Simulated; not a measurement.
# Au_C in C (Fd-3m), charge +1

Wanted: the geometry of Au_C at charge +1 in C (Fd-3m), and the states that it brings. We take a cell of 128 host atoms with 1 C taken out and 1 Au put in.

Program: an electronic-structure code. Level of theory: plane-wave PAW DFT, PBEsol; relaxation and single points of a defect supercell at fixed charge in a uniform background. Results are calculated unless marked as measured.

**1. The starting structure**

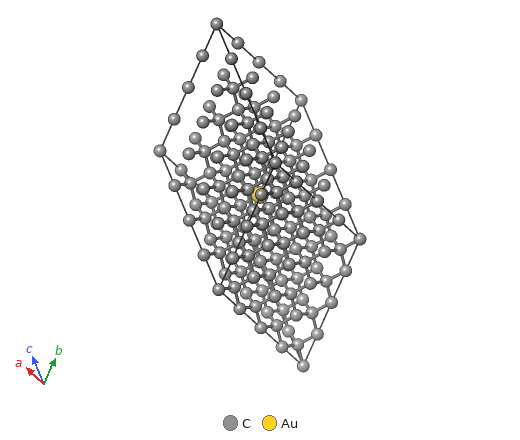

The starting structure, seen from a free direction (carbon grey, gold yellow). Bonds to atoms that aren't drawn are left out. Some periodic images of atoms are drawn too.

The cell holds 128 atoms: 127 C and 1 Au. Cell: a = 10.052 Å, b = 10.052 Å, c = 10.052 Å, α = 60.0°, β = 60.0°, γ = 60.0°. It derives from C (space group Fd-3m). Nearest the centre at fractional (0.500, 0.500, 0.500): Au85 at 0.00 Å, C86 at 1.54 Å, C54 at 1.54 Å, C78 at 1.54 Å, C84 at 1.54 Å, C53 at 2.51 Å, C55 at 2.51 Å, C83 at 2.51 Å. The cell carries charge +1.

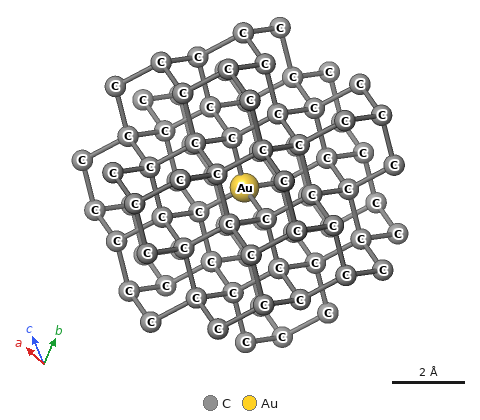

The atoms within 5 Å of the centre.

The host's dielectric constants go in as inputs: 5.87 for the electrons alone, 5.87 with the ions, from a response run on this crystal (DFPT, PBEsol) at that run's own cell.

The cell's shortest repeat is 10.1 Å.

**2. Geometry, PBEsol**

Each atom starts 0.05 Å or so off its site in a random direction: a symmetric start keeps its symmetry, and would miss off-centre moves and Jahn–Teller distortions. Forces are taken at one point at (¼, ¼, ¼). The cell holds 1 electron fewer than the neutral one, with a uniform background that keeps it neutral on the whole.

The input, qp1.relax/input.yaml:

```yaml
crystal:
  lattice:
    - [0.0, 1.77688093, 1.77688093]
    - [1.77688093, 0.0, 1.77688093]
    - [1.77688093, 1.77688093, 0.0]
  atoms:
    - { symbol: C, position: [0.0, 0.0, 0.0] }
    - { symbol: C, position: [0.25, 0.25, 0.25] }
  supercell: [4, 4, 4]
  defects: [{ substitution: { at: 84, symbol: Au } }]
total_charge: 1
basis:
  ecutwfc: 420
  xc_grid: 2
hamiltonian:
  xc: pbesol
  pseudopotentials: { kind: paw, paw: { folder: soft_1 }, xc_functional: pbe }
kpoints:
  mp_grid: { grid: [1, 1, 1], shift: [0.25, 0.25, 0.25] }
scf:
  occupations: { method: fixed }
  max_iter: 80
output:
  forces: true
  charged_corrections: { epsilon: 5.87, static_epsilon: 5.87 }
relax:
  f_tol: 0.02
  max_steps: 80
  random_displacement: { amplitude: 0.05, seed: 7939 }
checkpoint:
  write: "../qp1.relax.run"
  compress: false
  write_wavefunctions: true
  write_every: 100000
```

Started as:

```bash
$ dft run input.yaml --threads 4 --pin off --max-ram 7536MiB --backend cpu --events-out ev --progress --plain --runs-dir out
```

Numbers of over 12 decimals in the logs are rounded to 6 here.

The program printed:

```text
[... repeated set-up lines and file paths are left out, and long positions are rounded to six places ...]
Engine: dft, x86_64-unknown-linux-gnu
Pseudopotentials: kind: paw
Pseudopotential: C, paw, valence charge 4, recommended cutoff 420 eV (normal), soft_1/C.paw
Pseudopotential: Au, paw, valence charge 19, recommended cutoff 420 eV (normal), soft_1/Au.paw
Functional definition: PBEsol
  exchange = pbesol_x
  correlation = pbesol_c
Crystal: 128 atoms, lattice volume = 718.100 Å³
Basis set: ecut = 420 eV, 14163 PW (Γ), exchange–correlation on 144×144×144 points (8 copies of the dense FFT grid, shifted against one another)
Bands: 391, of which v1, the nominal top of the filled ones, is band 263 counted from 1 (262 counted from 0)
Symmetry: 1 space group operations
k-points: 1
Non-local potential: C, projectors of the file, l = 0: 2, l = 1: 2, l = 2: 1
Non-local potential: Au, projectors of the file, l = 0: 3, l = 1: 2, l = 2: 2, l = 3: 1
PAW form: soft (Blöchl's): semilocal exchange-correlation on the pseudo side does not see the compensation charge
PAW frozen core: C, regenerated for the run's functional, and the local potential with it (the file was generated under x = pbe(κ = 0.804, μ = 0.219515), c = pbe(β = 0.066725))
PAW frozen core: Au, regenerated for the run's functional, and the local potential with it (the file was generated under x = pbe(κ = 0.804, μ = 0.219515), c = pbe(β = 0.066725))
PAW one-centre angular grid: C, 110 points (default); XC on 64 Gauss nodes
PAW one-centre angular grid: Au, 590 points (default); XC on 64 Gauss nodes
Initial density: superposition of atomic densities (chi_scale 0.1, normalization cell, long waves kept (reshape's long-wave potential 0.01 eV rms))
Initial wavefunctions: pseudopotential atomic-orbital guess
Functional: x = pbesol(κ = 0.804, μ = 0.123457), c = pbesol(β = 0.046)
SCF iter   1: F=—  HF=-44349.884798 eV  |F-HF|=—  |Δ(HF+E_count)|=         —  Δρ=1.48e-1  dr2=1.26e2  ethr=3.10e-3  ⟨swp⟩=4.0  Hψ=1317  notcnv=0  defer=124
preconditioner: auto → Resta (q_TF=auto, 2.590 Å⁻¹)  ε∞=4.4  [insulator: Δε(μ)=0.157 eV  Ē_g=17.184 eV  n_scr=180 (ndim 8)  ℏωp=31.5 eV  f_vac=0.000  ε∞_Penn≈4.4]
SCF iter   2: F=—  HF=-44315.942853 eV  |F-HF|=—  |Δ(HF+E_count)|=    3.39e1  Δρ=7.86e-2  dr2=3.25e1  ethr=3.10e-3  ⟨swp⟩=5.0  Hψ=673  notcnv=0  defer=126
SCF iter   3: F=—  HF=-44306.081979 eV  |F-HF|=—  |Δ(HF+E_count)|=    9.86e0  Δρ=3.02e-2  dr2=7.26e0  ethr=3.10e-3  ⟨swp⟩=4.0  Hψ=673  notcnv=0  defer=125
SCF iter   4: F=—  HF=-44304.157640 eV  |F-HF|=—  |Δ(HF+E_count)|=    1.92e0  Δρ=1.27e-2  dr2=1.07e0  ethr=1.38e-3  ⟨swp⟩=4.0  Hψ=538  notcnv=0  defer=126
SCF iter   5: F=—  HF=-44304.316920 eV  |F-HF|=—  |Δ(HF+E_count)|=   1.59e-1  Δρ=1.70e-2  dr2=2.35e0  ethr=2.04e-4  ⟨swp⟩=3.0  Hψ=539  notcnv=0  defer=126
SCF iter   6: F=—  HF=-44303.997216 eV  |F-HF|=—  |Δ(HF+E_count)|=   3.20e-1  Δρ=4.51e-3  dr2=1.39e-1  ethr=2.04e-4  ⟨swp⟩=3.0  Hψ=536  notcnv=0  defer=126
SCF iter   7: F=—  HF=-44304.055066 eV  |F-HF|=—  |Δ(HF+E_count)|=   5.79e-2  Δρ=9.31e-3  dr2=6.60e-1  ethr=2.65e-5  ⟨swp⟩=3.0  Hψ=666  notcnv=0  defer=126  recentre
SCF iter   8: F=—  HF=-44303.995611 eV  |F-HF|=—  |Δ(HF+E_count)|=   5.95e-2  Δρ=7.65e-3  dr2=4.43e-1  ethr=2.65e-5  ⟨swp⟩=3.0  Hψ=537  notcnv=0  defer=126
SCF iter   9: F=—  HF=-44304.009563 eV  |F-HF|=—  |Δ(HF+E_count)|=   1.40e-2  Δρ=7.04e-3  dr2=3.81e-1  ethr=2.65e-5  ⟨swp⟩=3.0  Hψ=275  notcnv=0  defer=126
SCF iter  10: F=—  HF=-44303.990163 eV  |F-HF|=—  |Δ(HF+E_count)|=   1.94e-2  Δρ=4.42e-3  dr2=1.51e-1  ethr=2.65e-5  ⟨swp⟩=2.0  Hψ=272  notcnv=0  defer=120
SCF iter  11: F=—  HF=-44303.984825 eV  |F-HF|=—  |Δ(HF+E_count)|=   5.34e-3  Δρ=3.88e-3  dr2=1.12e-1  ethr=2.65e-5  ⟨swp⟩=2.0  Hψ=274  notcnv=0  defer=120
SCF iter  12: F=—  HF=-44303.983559 eV  |F-HF|=—  |Δ(HF+E_count)|=   1.27e-3  Δρ=4.55e-4  dr2=1.65e-3  ethr=2.12e-5  ⟨swp⟩=1.0  Hψ=271  notcnv=0  defer=120
SCF iter  13: F=—  HF=-44303.982778 eV  |F-HF|=—  |Δ(HF+E_count)|=   7.81e-4  Δρ=5.98e-4  dr2=2.71e-3  ethr=3.13e-7  ⟨swp⟩=1.0  Hψ=391  notcnv=0  defer=120
SCF iter  14: F=—  HF=-44303.982758 eV  |F-HF|=—  |Δ(HF+E_count)|=   1.99e-5  Δρ=3.54e-4  dr2=9.53e-4  ethr=3.13e-7  ⟨swp⟩=1.0  Hψ=271  notcnv=0  defer=120
SCF iter  15: F=—  HF=-44303.982774 eV  |F-HF|=—  |Δ(HF+E_count)|=   1.62e-5  Δρ=5.62e-4  dr2=2.42e-3  ethr=1.81e-7  ⟨swp⟩=1.0  Hψ=271  notcnv=0  defer=120  recentre
SCF iter  16: F=—  HF=-44303.982773 eV  |F-HF|=—  |Δ(HF+E_count)|=   1.34e-6  Δρ=5.17e-4  dr2=2.07e-3  ethr=1.81e-7  ⟨swp⟩=1.0  Hψ=271  notcnv=0  defer=120
SCF iter  17: F=—  HF=-44303.982744 eV  |F-HF|=—  |Δ(HF+E_count)|=   2.84e-5  Δρ=6.30e-5  dr2=2.98e-5  ethr=1.81e-7  ⟨swp⟩=1.0  Hψ=271  notcnv=0  defer=120
SCF iter  18: F=—  HF=-44303.982744 eV  |F-HF|=—  |Δ(HF+E_count)|=   2.28e-7  Δρ=5.05e-5  dr2=1.90e-5  ethr=5.67e-9  ⟨swp⟩=1.0  Hψ=271  notcnv=0  defer=120
SCF iter  19: F=-44303.982743 eV  HF=-44303.982744 eV  |F-HF|=1.08e-6  |Δ(HF+E_count)|=   2.62e-7  Δρ=1.28e-5  dr2=1.30e-6  ethr=1.90e-9  ⟨swp⟩=2.0  Hψ=796  notcnv=0
SCF 1 converged in 19 iterations: F = -44303.982743 eV  dr2 = 1.30e-6
  greatest PAW one-centre occupation: 1.003 electrons in one spin orbital (limit 2), on the Au atom at site 84 (counted from 0), in its partial waves of l = 1
relax step   1: F+E_penalty+E_count = -44303.98274270 eV  Δ(F+E_penalty+E_count) = +0.000e0 eV  max|allowed force component| = 2.566e1 eV/Å  Δτ_max = 0.0000 Å  (19 SCF iters, dr2 threshold 1.00e-5 eV, accepted)
[... the SCF cycles and remarks between the steps are left out from here to the last step ...]
relax step   2: F+E_penalty+E_count = -44325.34140794 eV  Δ(F+E_penalty+E_count) = -2.136e1 eV  max|allowed force component| = 1.054e1 eV/Å  Δτ_max = 0.1949 Å  (11 SCF iters, dr2 threshold 1.00e-4 eV, accepted)
relax step   3: F+E_penalty+E_count = -44332.24738450 eV  Δ(F+E_penalty+E_count) = -6.906e0 eV  max|allowed force component| = 1.711e0 eV/Å  Δτ_max = 0.1972 Å  (6 SCF iters, dr2 threshold 1.00e-4 eV, accepted)
relax step   4: F+E_penalty+E_count = -44332.12775977 eV  Δ(F+E_penalty+E_count) = +1.196e-1 eV  max|allowed force component| = 1.805e0 eV/Å  Δτ_max = 0.2000 Å  (7 SCF iters, dr2 threshold 1.00e-4 eV, rejected (line search))
relax step   5: F+E_penalty+E_count = -44332.54463604 eV  Δ(F+E_penalty+E_count) = -2.973e-1 eV  max|allowed force component| = 3.348e-1 eV/Å  Δτ_max = 0.0695 Å  (9 SCF iters, accepted)
relax step   6: F+E_penalty+E_count = -44332.38909393 eV  Δ(F+E_penalty+E_count) = +1.555e-1 eV  max|allowed force component| = 1.691e0 eV/Å  Δτ_max = 0.1000 Å  (7 SCF iters, dr2 threshold 7.00e-6 eV, rejected (line search))
relax step   7: F+E_penalty+E_count = -44332.55256981 eV  Δ(F+E_penalty+E_count) = -7.934e-3 eV  max|allowed force component| = 1.132e-1 eV/Å  Δτ_max = 0.0252 Å  (9 SCF iters, accepted)
relax step   8: F+E_penalty+E_count = -44332.55488353 eV  Δ(F+E_penalty+E_count) = -2.314e-3 eV  max|allowed force component| = 2.435e-2 eV/Å  Δτ_max = 0.0078 Å  (7 SCF iters, dr2 threshold 8.01e-7 eV, accepted)
SCF iter   1: F=—  HF=-44332.555690 eV  |F-HF|=—  |Δ(HF+E_count)|=         —  Δρ=1.81e-4  dr2=2.30e-4  ethr=6.57e-7  ⟨swp⟩=4.0  Hψ=495  notcnv=0  defer=124
SCF iter   2: F=—  HF=-44332.555652 eV  |F-HF|=—  |Δ(HF+E_count)|=   3.80e-5  Δρ=7.98e-5  dr2=7.19e-5  ethr=4.37e-8  ⟨swp⟩=2.0  Hψ=538  notcnv=0  defer=120
SCF iter   3: F=—  HF=-44332.554947 eV  |F-HF|=—  |Δ(HF+E_count)|=   7.05e-4  Δρ=4.49e-5  dr2=8.43e-6  ethr=1.37e-8  ⟨swp⟩=2.0  Hψ=410  notcnv=0  defer=120
SCF iter   4: F=—  HF=-44332.554945 eV  |F-HF|=—  |Δ(HF+E_count)|=   1.77e-6  Δρ=1.39e-5  dr2=7.46e-7  ethr=1.60e-9  ⟨swp⟩=2.0  Hψ=531  notcnv=0  defer=120
SCF iter   5: F=—  HF=-44332.554945 eV  |F-HF|=—  |Δ(HF+E_count)|=   1.49e-7  Δρ=4.48e-6  dr2=1.62e-7  ethr=1.42e-10  ⟨swp⟩=2.0  Hψ=534  notcnv=0  defer=120
SCF iter   6: F=-44332.554945 eV  HF=-44332.554945 eV  |F-HF|=1.28e-8  |Δ(HF+E_count)|=   1.84e-8  Δρ=1.50e-6  dr2=1.89e-8  ethr=1.90e-11  ⟨swp⟩=4.0  Hψ=912  notcnv=0
SCF 9 converged in 6 iterations: F = -44332.554945 eV  dr2 = 1.89e-8
relax step   9: F+E_penalty+E_count = -44332.55494502 eV  Δ(F+E_penalty+E_count) = -6.149e-5 eV  max|allowed force component| = 1.688e-2 eV/Å  Δτ_max = 0.0014 Å  (6 SCF iters, accepted)
NSCF: frozen V_eff on 1 k-points
the band table was solved once a step of the walk had ended and its energy, with any forces and stress, was formed, with the checks that follow a solve (1767 applications of the Hamiltonian). They found nothing against the state; [...]
SCF converged after 6 iterations
Free energy (F): -44332.554945 eV
Harris-Foulkes:  -44332.554945 eV  (|F-HF|=1.28e-8)
Internal energy: -44332.554945 eV  (E = F + TS)
E sigma→0 (E₀):  -44332.554945 eV
Fermi energy:    15.456202 eV
--- Per-component energies (eV) ---
  E_band       = 2093.926167
  E_kinetic    = 12049.255545
  E_local      = -9609.816792  (includes V_loc(G=0)·N_el)
  E_nonlocal   = 3021.534953
  E_hartree    = 2880.283378
  E_xc         = -6245.613503
  E_vxc        = -7733.976816  (∫ρ·V_xc dr)
  E_paw        = -21795.623623  (= ΣΔE_a)
  E_vpaw       = -1393.641987  (= ΣTr[D̂ρ^β])
  E_aug_tail   = 0.004039  (compensation charges beyond the density's cutoff)
  E_ewald      = -24635.568231
  E_core_change = 2.989289  (= ΣΔE_core)
  E_smearing   = -0.000000  (= −TS)
  E_closure    = -0.000000  (closes the sum)
  E_deformation_potential = 22.235186  (in the stress; not in F)
  Σ components = -44332.554945   (vs F -44332.554945, Δ=0.00e0)
--- Forces (eV/Å), atoms counted from 1 ---
  atom   1  C      0.00002705     0.00024961    -0.00030234
  atom   2  C      0.00045214     0.00040662     0.00035519
  [... 50 atoms left out ...]
  atom  53  C      0.00070541    -0.00328937    -0.00181582
  atom  54  C      0.00053320    -0.00020177    -0.00940479
  atom  55  C      0.00137435    -0.00218298     0.00151747
  [... 5 atoms left out ...]
  atom  61  C      0.00093866     0.00007486     0.00251937
  [... 16 atoms left out ...]
  atom  78  C      0.00307364     0.01688216    -0.00568512
  atom  79  C      0.00097109    -0.00198113     0.00025299
  [... 4 atoms left out ...]
  atom  84  C      0.00174815    -0.00511438     0.00756549
  atom  85  Au     0.00132664    -0.01521950     0.00548579
  atom  86  C      0.00502628     0.00243264     0.00502487
  atom  87  C     -0.00038769    -0.00374576     0.00181463
  [... 41 atoms left out ...]
  max |Σ_I F_I| component: 6.22e-5 eV/Å
--- Charged-cell corrections in eV (Makov–Payne, q = +1.000 e, ε = 5.870) ---
  F (periodic)     = -44332.554945  (uncorrected; the corrections below are reported, never added to it)
  E_corr1          = +0.395605  (monopole, q²α_M/2εL)
  F Makov-Payne    = -44332.159340  (F + E_corr1; no measured alignment; for a localised charge, not one spread in a band: unchecked)
  no potential alignment in this run, which stands beside a crystal: run the host's input off dft write-host-input, and read the two finished runs by dft place-levels (neither reads a slab, a wire or a sheet, whose cell leaves a vacuum)
--- Band table (eV) ---
  k-point 0: bands = ["-93.5137", "-45.0901", "-44.9473", "-44.8746", [... 383 left out ...] "24.8177", "24.8525", "24.8873", "24.8888"]
--- Relaxed structure (9 steps of the walk, 7 accepted, 0 SCFs on fresh bases) ---
  F+E_penalty+E_count = -44332.55494502 eV   max|allowed force component| = 1.688e-2 eV/Å
  atoms:
    - { symbol: C, position: [-0.000219, -0.000538, 0.000217] }
    - { symbol: C, position: [0.062698, 0.061762, 0.062529] }
    [... 50 atoms left out ...]
    - { symbol: C, position: [0.247486, 0.500070, 0.500841] }
    - { symbol: C, position: [0.278434, 0.575352, 0.575940] }
    - { symbol: C, position: [0.245059, 0.501106, 0.755053] }
    [... 5 atoms left out ...]
    - { symbol: C, position: [0.245044, 0.754308, 0.501877] }
    [... 16 atoms left out ...]
    - { symbol: C, position: [0.575385, 0.270596, 0.569619] }
    - { symbol: C, position: [0.500220, 0.246294, 0.751151] }
    [... 4 atoms left out ...]
    - { symbol: C, position: [0.575241, 0.568856, 0.272103] }
    - { symbol: Au, position: [0.510211, 0.499169, 0.501067] }
    - { symbol: C, position: [0.570826, 0.583119, 0.583412] }
    - { symbol: C, position: [0.499691, 0.503175, 0.758574] }
    [... 41 atoms left out ...]
```

The job ended after 78 s (4 threads of Intel Xeon Platinum 8488C (Sapphire Rapids), shared host; peak memory 2 GiB; 4.7 min of CPU time).

The steps of the relaxation:

```csv
step,energy less that of the first step (eV),largest force component (eV/Å)
1,0.0000,25.6593
2,-21.3587,10.5361
3,-28.2646,1.7108
4,-28.1450,1.8052
5,-28.5619,0.3348
6,-28.4064,1.6910
7,-28.5698,0.1132
8,-28.5721,0.0244
9,-28.5722,0.0169
```

Relaxation steps 4, 6 were tried and not accepted.

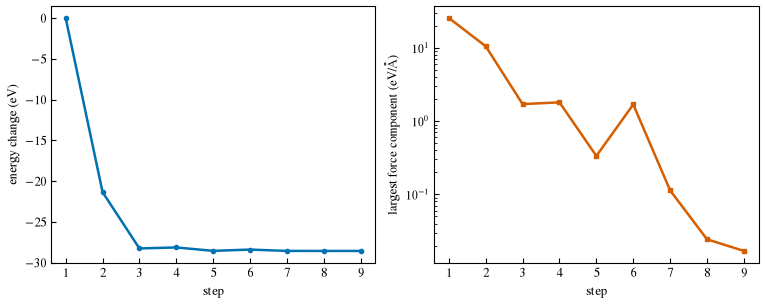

Energy and largest force along the relaxation.

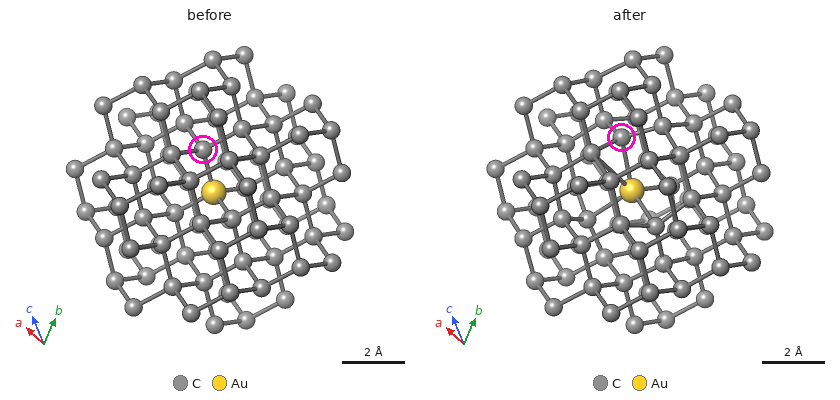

Before and after: the atoms that start within 5 Å of the centre. C86, which moves most, is ringed if it is among them.

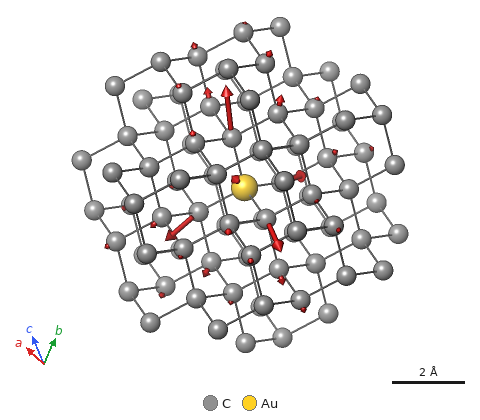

Displacements in the relaxation from the typed sites near the centre, exaggerated, the mean shift taken out; the longest in the cell stands for 0.42 Å.

The atoms that moved most (Å, from the sites as typed, ahead of the random displacement, the mean shift of all atoms taken out):

```csv
atom,dx,dy,dz,length
C86,0.297,0.206,0.209,0.417
C78,-0.246,0.140,-0.203,0.348
C84,-0.240,-0.199,0.139,0.341
C54,0.189,-0.149,-0.147,0.282
C93,0.086,0.023,0.058,0.106
C87,0.085,0.057,0.024,0.105
Au85,0.003,0.078,0.070,0.105
C77,-0.073,0.003,-0.053,0.091
```

The largest force component ends at 0.0169 eV/Å, within the tolerance of 0.02 eV/Å. The energy fell by 28.57 eV, counted from the randomly displaced start.

Neighbours of Au85 at the end:

```csv
atom,distance (Å)
C86,1.867
C78,1.883
C84,1.886
C54,1.902
C117,2.454
C109,2.523
C115,2.528
C79,2.530
C91,2.541
C87,2.557
C93,2.564
```

(Part 1 of 2 ends here.)

[Logs are printed without paths, hosts, clocks, repeated set-up lines and the standing remarks that a program may print on its own settings, such as how far it seeks lower states.]

[Hosts, paths, dates, database ids (printed as entryN), source tags and the programs' standing remarks are cut or masked in the printed files.]

[A defect's name tells the site on which it was built; relaxed atoms can leave that site.]

[For some hosts the program warned that the k-mesh of the response run may be too coarse for force constants and the static dielectric constant; such warnings are not shown here.]
